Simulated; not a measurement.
# Magnetic order in a calculation of GdTiGe

GdTiGe in the tetragonal space group P4/nmm. Collinear spins, PBEsol+U. Red arrows stand for moments up, blue ones for moments down; the arrows' direction in space is only a way to draw them. Other atoms are drawn small. Thin lines mark a cell that repeats in the calculation.

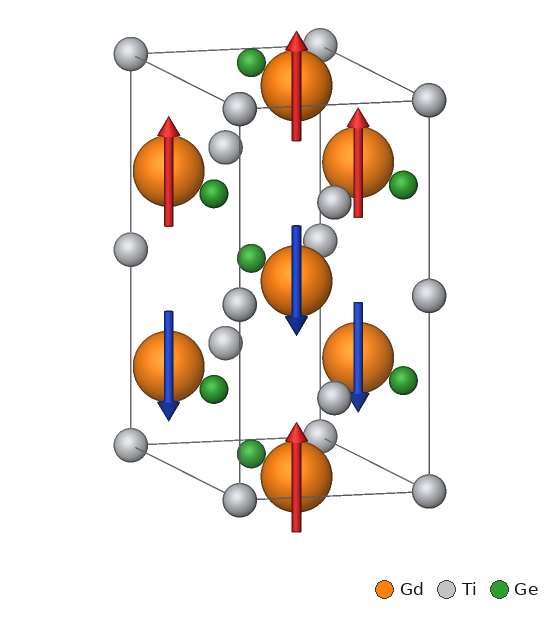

The Gd atoms carry 7.15 μB each, as the program attributes them to the atoms. Counted once each, as many moments point up as down, so the order is antiferromagnetic; the picture shows some atoms more than once. Seen from any one Gd atom, of the 4 Gd at 3.71 Å, 2 are parallel and 2 antiparallel; of the 4 Gd at 4.07 Å, 2 are parallel and 2 antiparallel; all four Gd at 5.75 Å are antiparallel. One run doesn't tell whether another order has a lower energy.

The run (SCF, PBEsol+U, spin-polarised, GdTiGe, 12 atoms, k-mesh 8×4×6, cutoff 420 eV) took 67 s on 4 threads of Intel Xeon Platinum 8375C at 2.90GHz (Ice Lake), shared host.
